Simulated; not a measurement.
**BaZrO3 (Pm-3m): the host for defect calculations**

Aim: the runs on the perfect crystal BaZrO3 (Pm-3m) that a defect calculation needs first.

Calculated with an electronic-structure code; plane-wave PAW DFT, PBE; relaxation of the host's cell and atoms, in the first sound run; inputs show where later runs differ.

## 1. The starting structure

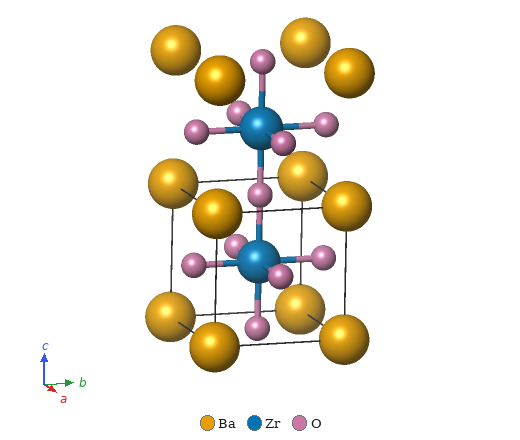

The cell as given, slightly off an axis (barium orange, zirconium blue, oxygen pink). 1×1×2 cells are drawn. Some periodic images of atoms are drawn too.

## 2. Host cell relaxation

Cell and atoms are relaxed together, until forces and stress fall under their thresholds.

The input, cell/input.yaml:

```yaml
crystal:
  lattice:
    - [4.2123872, 0.0, 0.0]
    - [0.0, 4.2123872, 0.0]
    - [0.0, 0.0, 4.2123872]
  atoms:
    - { symbol: Ba, position: [0.0, 0.0, 0.0] }
    - { symbol: Zr, position: [0.5, 0.5, 0.5] }
    - { symbol: O, position: [0.5, 0.0, 0.5] }
    - { symbol: O, position: [0.5, 0.5, 0.0] }
    - { symbol: O, position: [0.0, 0.5, 0.5] }
basis:
  ecutwfc: 420
  xc_grid: 2
hamiltonian:
  xc: pbe
kpoints:
  mp_grid: { grid: [7, 7, 7] }
scf:
  occupations: { method: fixed }
  max_iter: 100
relax:
  f_tol: 0.005
  max_steps: 60
  cell: {}
output:
  forces: true
  stress: true
checkpoint:
  write: "../cell.run"
  compress: false
  write_wavefunctions: false
  write_every: 100000
```

The run is started by

```
$ dft run input.yaml --threads 4 --pin off --max-ram 9420MiB --backend cpu --events-out ev --progress --plain --runs-dir out
```

Numbers of over 12 decimals in the logs are rounded to 6 here.

The log of the run:

```text
[... repeated set-up lines and file paths are left out, and long positions are rounded to six places ...]
Engine: dft, aarch64-unknown-linux-gnu
Pseudopotentials: kind: paw
Pseudopotential: Ba, paw, valence charge 10, recommended cutoff 420 eV (normal), Ba.paw
Pseudopotential: Zr, paw, valence charge 12, recommended cutoff 420 eV (normal), Zr.paw
Pseudopotential: O, paw, valence charge 6, recommended cutoff 420 eV (normal), O.paw
Functional definition: PBE
  parameter kappa = 0.804
  parameter beta = 0.066725
  exchange = pbe_x(kappa = kappa, mu = beta*pi^2/3)
  correlation = pbe_c(beta = beta)
Crystal: 5 atoms, lattice volume = 74.745 Å³
Basis set: ecut = 420 eV, 1419 PW (Γ), exchange–correlation on 60×60×60 points (8 copies of the dense FFT grid, shifted against one another)
Bands: 25, of which v1, the nominal top of the filled ones, is band 20 counted from 1 (19 counted from 0)
Symmetry: 48 space group operations
Space group: Pm-3m (ITA 221), of the structure as read, at distance tolerance 4.2e-5 Å
k-points: 20 of 343
Non-local potential: Ba, projectors of the file, l = 0: 3, l = 1: 2, l = 2: 2, l = 3: 2
Non-local potential: Zr, projectors of the file, l = 0: 3, l = 1: 2, l = 2: 2, l = 3: 2
Non-local potential: O, projectors of the file, l = 0: 2, l = 1: 2, l = 2: 1
PAW form: soft (Blöchl's): semilocal exchange-correlation on the pseudo side does not see the compensation charge
PAW one-centre angular grid: Ba, 194 points (default); XC on 64 Gauss nodes
PAW one-centre angular grid: Zr, 590 points (default); XC on 64 Gauss nodes
PAW one-centre angular grid: O, 110 points (default); XC on 64 Gauss nodes
Initial density: superposition of atomic densities (neutral atoms: chi_scale 0, normalization atom), corrected by the library's trained network
Initial wavefunctions: pseudopotential atomic-orbital guess
Functional: x = pbe(κ = 0.804, μ = 0.219515), c = pbe(β = 0.066725)
SCF iter   1: F=—  HF=-11844.690800 eV  |F-HF|=—  |Δ(HF+E_count)|=         —  Δρ=8.14e-4  dr2=2.11e-4  ethr=1.77e-3  ⟨swp⟩=4.5  Hψ=2149  notcnv=0  defer=44
preconditioner: auto → Resta (q_TF=auto, 2.458 Å⁻¹)  ε∞=3.7  [insulator: Δε(μ)=3.247 eV  Ē_g=16.076 eV  n_scr=18 (ndim 8)  ℏωp=26.5 eV  f_vac=0.000  ε∞_Penn≈3.7]
SCF iter   2: F=—  HF=-11844.690781 eV  |F-HF|=—  |Δ(HF+E_count)|=   1.93e-5  Δρ=3.88e-4  dr2=3.84e-5  ethr=5.28e-7  ⟨swp⟩=2.6  Hψ=1122  notcnv=0  defer=56
SCF iter   3: F=—  HF=-11844.690845 eV  |F-HF|=—  |Δ(HF+E_count)|=   6.38e-5  Δρ=1.88e-4  dr2=1.80e-5  ethr=9.59e-8  ⟨swp⟩=2.0  Hψ=805  notcnv=0  defer=46
SCF iter   4: F=—  HF=-11844.690844 eV  |F-HF|=—  |Δ(HF+E_count)|=   3.57e-7  Δρ=6.58e-5  dr2=1.42e-6  ethr=4.51e-8  ⟨swp⟩=2.0  Hψ=775  notcnv=0  defer=47
SCF iter   5: F=—  HF=-11844.690847 eV  |F-HF|=—  |Δ(HF+E_count)|=   2.31e-6  Δρ=2.08e-5  dr2=1.29e-7  ethr=3.55e-9  ⟨swp⟩=2.2  Hψ=786  notcnv=0  defer=49
SCF iter   6: F=-11844.690847 eV  HF=-11844.690847 eV  |F-HF|=1.75e-9  |Δ(HF+E_count)|=   2.72e-7  Δρ=5.28e-6  dr2=1.52e-8  ethr=2.50e-10  ⟨swp⟩=4.9  Hψ=1761  notcnv=0
SCF 1 converged in 6 iterations: F = -11844.690847 eV  dr2 = 1.52e-8
  greatest PAW one-centre occupation: 0.995 electrons in one spin orbital (limit 2), on the Zr atom at site 1 (counted from 0), in its partial waves of l = 0
relax step   1: F+E_penalty+E_count = -11844.69084693 eV  Δ(F+E_penalty+E_count) = +0.000e0 eV  max|allowed force component| = 2.448e-29 eV/Å  Δτ_max = 0.0000 Å  P = +1.615 GPa  Ω = 74.745 Å³  (6 SCF iters, dr2 threshold 1.00e-7 eV, accepted)
[... the SCF cycles and remarks between the steps are left out from here to the last step ...]
relax step   2: F+E_penalty+E_count = -11844.69009942 eV  Δ(F+E_penalty+E_count) = +7.475e-4 eV  max|allowed force component| = 5.022e-30 eV/Å  Δτ_max = 0.0000 Å  P = -0.827 GPa  Ω = 75.917 Å³  energy of the carried Pulay correction = -3.512e-3 eV  (5 SCF iters, dr2 threshold 5.00e-7 eV, accepted)
relax step   3: F+E_penalty+E_count = -11844.69235017 eV  Δ(F+E_penalty+E_count) = -2.251e-3 eV  max|allowed force component| = 4.991e-29 eV/Å  Δτ_max = 0.0000 Å  P = -0.012 GPa  Ω = 75.516 Å³  energy of the carried Pulay correction = -2.316e-3 eV  (4 SCF iters, dr2 threshold 5.00e-7 eV, accepted)
Initial wavefunctions: pseudopotential atomic-orbital guess (no wavefunctions were taken with the density)
iter 1 solved again at ethr=1.75e-7 eV; its pass at ethr=3.10e-3 eV (dr2=6.98e-5 eV) is discarded
SCF iter   1: F=—  HF=-11844.694767 eV  |F-HF|=—  |Δ(HF+E_count)|=         —  Δρ=7.62e-5  dr2=8.60e-7  ethr=1.75e-7  ⟨swp⟩=3.0  Hψ=3298  notcnv=0  defer=56
SCF iter   2: F=—  HF=-11844.694733 eV  |F-HF|=—  |Δ(HF+E_count)|=   3.34e-5  Δρ=4.07e-5  dr2=2.71e-7  ethr=2.15e-9  ⟨swp⟩=2.6  Hψ=893  notcnv=0  defer=44
SCF iter   3: F=—  HF=-11844.694734 eV  |F-HF|=—  |Δ(HF+E_count)|=   3.84e-7  Δρ=1.92e-5  dr2=5.62e-8  ethr=6.76e-10  ⟨swp⟩=2.0  Hψ=704  notcnv=0  defer=44
SCF iter   4: F=—  HF=-11844.694734 eV  |F-HF|=—  |Δ(HF+E_count)|=   1.33e-7  Δρ=2.46e-6  dr2=2.63e-9  ethr=1.41e-10  ⟨swp⟩=2.0  Hψ=806  notcnv=0  defer=44
SCF iter   5: F=—  HF=-11844.694734 eV  |F-HF|=—  |Δ(HF+E_count)|=   2.70e-9  Δρ=9.20e-7  dr2=5.63e-10  ethr=6.57e-12  ⟨swp⟩=2.0  Hψ=763  notcnv=0  defer=44
SCF iter   6: F=-11844.694734 eV  HF=-11844.694734 eV  |F-HF|=4.00e-11  |Δ(HF+E_count)|=  8.20e-10  Δρ=2.29e-7  dr2=3.26e-11  ethr=1.00e-12  ⟨swp⟩=4.0  Hψ=2108  notcnv=0
SCF 4 converged in 6 iterations: F = -11844.694734 eV  dr2 = 3.26e-11
relax step   4: F+E_penalty+E_count = -11844.69473400 eV  Δ(F+E_penalty+E_count) = -2.384e-3 eV  max|allowed force component| = 3.397e-29 eV/Å  Δτ_max = 0.0000 Å  P = +0.044 GPa  Ω = 75.516 Å³  stress off target by 4.36e-2 GPa  SCF on the basis re-selected at this cell (its energy is not comparable with the rows above)  (6 SCF iters)
basis re-selected at this cell: Δ(F+E_penalty+E_count) = -2.384e-3 eV, ΔP = +0.056 GPa vs the last step (what re-selecting the basis moved, of the pressure what is left beyond the Pulay correction that the steps carried, after the strain that the cell walked [...]
SCF converged after 6 iterations
Free energy (F): -11844.694734 eV
Harris-Foulkes:  -11844.694734 eV  (|F-HF|=4.00e-11)
Internal energy: -11844.694734 eV  (E = F + TS)
E sigma→0 (E₀):  -11844.694734 eV
Fermi energy:    9.449400 eV
--- Per-component energies (eV) ---
  E_band       = -105.234510
  E_kinetic    = 1030.833410
  E_local      = -1968.672569  (includes V_loc(G=0)·N_el)
  E_nonlocal   = 275.799596
  E_hartree    = 696.054246
  E_xc         = -555.439039
  E_vxc        = -614.606769  (∫ρ·V_xc dr)
  E_paw        = -8652.105481  (= ΣΔE_a)
  E_vpaw       = -220.703907  (= ΣTr[D̂ρ^β])
  E_aug_tail   = 0.007392  (compensation charges beyond the density's cutoff)
  E_ewald      = -2671.172288
  E_smearing   = -0.000000  (= −TS)
  E_closure    = 0.000000  (closes the sum)
  Σ components = -11844.694734   (vs F -11844.694734, Δ=0.00e0)
--- Forces (eV/Å), atoms counted from 1 ---
  atom   1  Ba    -0.00000000    -0.00000000     0.00000000
  atom   2  Zr     0.00000000     0.00000000     0.00000000
  atom   3  O     -0.00000000    -0.00000000     0.00000000
  atom   4  O     -0.00000000     0.00000000     0.00000000
  atom   5  O     -0.00000000     0.00000000     0.00000000
  max |Σ_I F_I| component: 1.04e-28 eV/Å
--- Stress (GPa, compression-positive) ---
        0.043614      -0.000000      -0.000000
       -0.000000       0.043614      -0.000000
       -0.000000      -0.000000       0.043614
  P = ⅓ Tr σ = 0.0436 GPa (0.436 kbar)
--- Relaxed structure (3 steps of the walk, 3 accepted, 1 SCFs on fresh bases) ---
  F+E_penalty+E_count = -11844.69473400 eV   max|allowed force component| = 3.397e-29 eV/Å   (the final SCF, on the basis selected at the relaxed cell)
  cell:  # Å, volume = 75.5158 Å³
    - [4.226809, 0, 0.0]
    - [0, 4.226809, 0]
    - [0.0, 0, 4.226809]
  atoms:
    - { symbol: Ba, position: [0, 0, 0] }
    - { symbol: Zr, position: [0.500000, 0.500000, 0.500000] }
    - { symbol: O, position: [0.500000, 0, 0.500000] }
    - { symbol: O, position: [0.500000, 0.500000, 0] }
    - { symbol: O, position: [0, 0.500000, 0.500000] }
```

Elapsed: 2.3 s, on 4 threads of Arm Neoverse V2, shared host; peak memory 0.4 GiB.

Step by step:

```csv
step,energy less that of the first step (eV),largest force component (eV/Å),pressure (GPa),volume (Å³)
1,0.0000,0.0000,1.62,74.75
2,0.0007,0.0000,-0.83,75.92
3,-0.0015,0.0000,-0.01,75.52
4*,-0.0039,0.0000,0.04,75.52
```

Relaxation steps marked * repeat the geometry before them on a plane-wave basis chosen anew for their cell, so energy and pressure can jump there.

The run keeps the 48 symmetry operations that it works with, so distortions that break them were not tested.

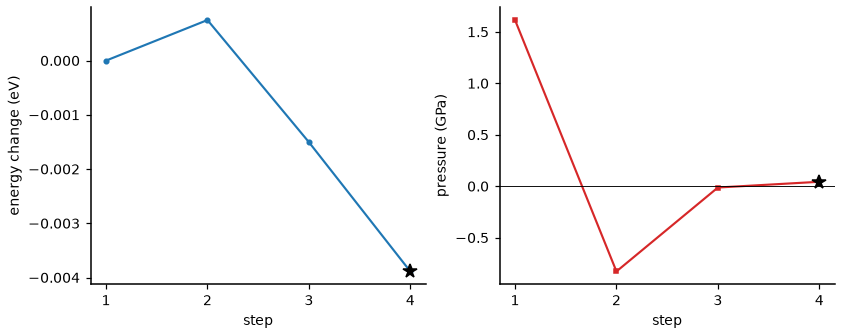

Energy and pressure along the relaxation. Stars mark steps on a basis chosen anew.

```csv
"conventional cell, symmetrised",before,after,change
a (Å),4.212,4.227,+0.3 %
b (Å),4.212,4.227,+0.3 %
c (Å),4.212,4.227,+0.3 %
volume (Å³/atom),14.95,15.10,+1.0 %
```

This step gave:

```
pressure : 0.04361 GPa
```

The relaxation ends with a pressure of 0.04 GPa.

## 3. Defect free supercell relaxed in its symmetry

This step: plane-wave PAW DFT, PBE; relaxation of the defect-free supercell in its symmetry.

System of this step: BaZrO3 (Pm-3m). It takes space group Pm-3m (No. 221, cubic). Conventional cell: a = 4.227 Å, b = 4.227 Å, c = 4.227 Å, α = 90.00°, β = 90.00°, γ = 90.00°. Nearest to Ba lie 12 O at 2.99 Å. Zr has 6 O at 2.11 Å nearest. Nearest to O lie 2 Zr at 2.11 Å and 4 Ba at 2.99 Å. Farther neighbours and most contacts between anions are not listed.

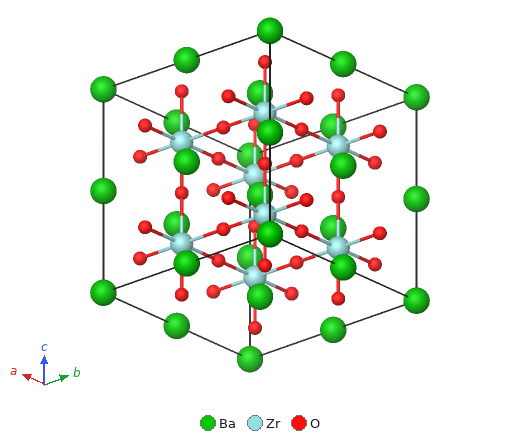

The cell of this step (barium green, zirconium light teal, oxygen red). Some periodic images of atoms are drawn too.

The input, pristine.symmetric/input.yaml:

```yaml
crystal:
  lattice:
    - [8.4536181368, 0.0, 0.0]
    - [0.0, 8.4536181368, 0.0]
    - [0.0, 0.0, 8.4536181368]
  atoms:
    - { symbol: Ba, position: [0.0, 0.0, 0.0] }
    - { symbol: Zr, position: [0.25, 0.25, 0.25] }
    - { symbol: O, position: [0.25, 0.0, 0.25] }
    - { symbol: O, position: [0.25, 0.25, 0.0] }
    - { symbol: O, position: [0.0, 0.25, 0.25] }
    - { symbol: Ba, position: [0.0, 0.0, 0.5] }
    - { symbol: Zr, position: [0.25, 0.25, 0.75] }
    - { symbol: O, position: [0.25, 0.0, 0.75] }
    - { symbol: O, position: [0.25, 0.25, 0.5] }
    - { symbol: O, position: [0.0, 0.25, 0.75] }
    - { symbol: Ba, position: [0.0, 0.5, 0.0] }
    - { symbol: Zr, position: [0.25, 0.75, 0.25] }
    - { symbol: O, position: [0.25, 0.5, 0.25] }
    - { symbol: O, position: [0.25, 0.75, 0.0] }
    - { symbol: O, position: [0.0, 0.75, 0.25] }
    - { symbol: Ba, position: [0.0, 0.5, 0.5] }
    - { symbol: Zr, position: [0.25, 0.75, 0.75] }
    - { symbol: O, position: [0.25, 0.5, 0.75] }
    - { symbol: O, position: [0.25, 0.75, 0.5] }
    - { symbol: O, position: [0.0, 0.75, 0.75] }
    - { symbol: Ba, position: [0.5, 0.0, 0.0] }
    - { symbol: Zr, position: [0.75, 0.25, 0.25] }
    - { symbol: O, position: [0.75, 0.0, 0.25] }
    - { symbol: O, position: [0.75, 0.25, 0.0] }
    - { symbol: O, position: [0.5, 0.25, 0.25] }
    - { symbol: Ba, position: [0.5, 0.0, 0.5] }
    - { symbol: Zr, position: [0.75, 0.25, 0.75] }
    - { symbol: O, position: [0.75, 0.0, 0.75] }
    - { symbol: O, position: [0.75, 0.25, 0.5] }
    - { symbol: O, position: [0.5, 0.25, 0.75] }
    - { symbol: Ba, position: [0.5, 0.5, 0.0] }
    - { symbol: Zr, position: [0.75, 0.75, 0.25] }
    - { symbol: O, position: [0.75, 0.5, 0.25] }
    - { symbol: O, position: [0.75, 0.75, 0.0] }
    - { symbol: O, position: [0.5, 0.75, 0.25] }
    - { symbol: Ba, position: [0.5, 0.5, 0.5] }
    - { symbol: Zr, position: [0.75, 0.75, 0.75] }
    - { symbol: O, position: [0.75, 0.5, 0.75] }
    - { symbol: O, position: [0.75, 0.75, 0.5] }
    - { symbol: O, position: [0.5, 0.75, 0.75] }
basis:
  ecutwfc: 420
  xc_grid: 2
hamiltonian:
  xc: pbe
kpoints:
  mp_grid: { grid: [1, 1, 1] }
scf:
  occupations: { method: fermi_dirac, width: 0.01 }
  max_iter: 100
  lower_state_search: "off"
output:
  forces: true
relax:
  f_tol: 0.015
  max_steps: 60
  escape_saddle: false
checkpoint:
  write: "../pristine.symmetric.run"
  compress: false
  write_wavefunctions: false
  write_every: 100000
```

The log of the run:

```text
[...]
Crystal: 40 atoms, lattice volume = 604.126 Å³
Basis set: ecut = 420 eV, 11753 PW (Γ), exchange–correlation on 120×120×120 points (8 copies of the dense FFT grid, shifted against one another)
Bands: 200, of which v1, the nominal top of the filled ones, is band 160 counted from 1 (159 counted from 0)
Symmetry: 384 space group operations
[...]
k-points: 1
[...]
SCF iter   1: F=—  HF=-94752.698973 eV  |F-HF|=—  |Δ(HF+E_count)|=         —  Δρ=8.43e-3  dr2=4.39e-1  ethr=1.77e-3  ⟨swp⟩=5.0  Hψ=776  notcnv=0  defer=13
[...]
SCF iter   7: F=-94752.582637 eV  HF=-94752.582637 eV  |F-HF|=2.87e-8  |Δ(HF+E_count)|=   6.59e-7  Δρ=2.55e-6  dr2=1.29e-8  ethr=3.13e-11  ⟨swp⟩=6.0  Hψ=687  notcnv=0
SCF 1 converged in 7 iterations: F = -94752.582637 eV  dr2 = 1.29e-8
[...]
relax step   1: F+E_penalty+E_count = -94752.58263684 eV  Δ(F+E_penalty+E_count) = +0.000e0 eV  max|allowed force component| = 3.884e-25 eV/Å  Δτ_max = 0.0000 Å  (7 SCF iters, accepted)
SCF converged after 7 iterations
Free energy (F): -94752.582637 eV
[...]
Internal energy: -94752.582637 eV  (E = F + TS)
E sigma→0 (E₀):  -94752.582637 eV
Fermi energy:    11.087761 eV
[...]
--- Relaxed structure (1 steps of the walk, 1 accepted, 0 SCFs on fresh bases) ---
  F+E_penalty+E_count = -94752.58263684 eV   max|allowed force component| = 3.884e-25 eV/Å
  atoms:
    - { symbol: Ba, position: [0.0, 0.0, 0.0] }
    - { symbol: Zr, position: [0.25, 0.25, 0.25] }
    - { symbol: O, position: [0.25, 0.0, 0.25] }
    - { symbol: O, position: [0.25, 0.25, 0.0] }
    - { symbol: O, position: [0.0, 0.25, 0.25] }
    - { symbol: Ba, position: [0.0, 0.0, 0.5] }
    - { symbol: Zr, position: [0.25, 0.25, 0.75] }
    - { symbol: O, position: [0.25, 0.0, 0.75] }
    - { symbol: O, position: [0.25, 0.25, 0.5] }
    - { symbol: O, position: [0.0, 0.25, 0.75] }
    - { symbol: Ba, position: [0.0, 0.5, 0.0] }
    - { symbol: Zr, position: [0.25, 0.75, 0.25] }
    - { symbol: O, position: [0.25, 0.5, 0.25] }
    - { symbol: O, position: [0.25, 0.75, 0.0] }
    - { symbol: O, position: [0.0, 0.75, 0.25] }
    - { symbol: Ba, position: [0.0, 0.5, 0.5] }
    - { symbol: Zr, position: [0.25, 0.75, 0.75] }
    - { symbol: O, position: [0.25, 0.5, 0.75] }
    - { symbol: O, position: [0.25, 0.75, 0.5] }
    - { symbol: O, position: [0.0, 0.75, 0.75] }
    - { symbol: Ba, position: [0.5, 0.0, 0.0] }
    - { symbol: Zr, position: [0.75, 0.25, 0.25] }
    - { symbol: O, position: [0.75, 0.0, 0.25] }
    - { symbol: O, position: [0.75, 0.25, 0.0] }
    - { symbol: O, position: [0.5, 0.25, 0.25] }
    - { symbol: Ba, position: [0.5, 0.0, 0.5] }
    - { symbol: Zr, position: [0.75, 0.25, 0.75] }
    - { symbol: O, position: [0.75, 0.0, 0.75] }
    - { symbol: O, position: [0.75, 0.25, 0.5] }
    - { symbol: O, position: [0.5, 0.25, 0.75] }
    - { symbol: Ba, position: [0.5, 0.5, 0.0] }
    - { symbol: Zr, position: [0.75, 0.75, 0.25] }
    - { symbol: O, position: [0.75, 0.5, 0.25] }
    - { symbol: O, position: [0.75, 0.75, 0.0] }
    - { symbol: O, position: [0.5, 0.75, 0.25] }
    - { symbol: Ba, position: [0.5, 0.5, 0.5] }
    - { symbol: Zr, position: [0.75, 0.75, 0.75] }
    - { symbol: O, position: [0.75, 0.5, 0.75] }
    - { symbol: O, position: [0.75, 0.75, 0.5] }
    - { symbol: O, position: [0.5, 0.75, 0.75] }
```

It took 2.3 s on 4 threads; peak memory 0.71 GiB.

The forces vanish from the start, and no atom moves.

(Part 1 of 3 ends here.)

[Logs are printed without paths, hosts, clocks, repeated set-up lines and the standing remarks that a program may print on its own settings, such as how far it seeks lower states.]

[Hosts, paths, dates, database ids (printed as entryN), source tags and the programs' standing remarks are cut or masked in the printed files.]

[Runs of the host that timed out are not shown.]

[For some hosts the program warned that the k-mesh of the response run may be too coarse for force constants and the static dielectric constant; such warnings are not always shown.]
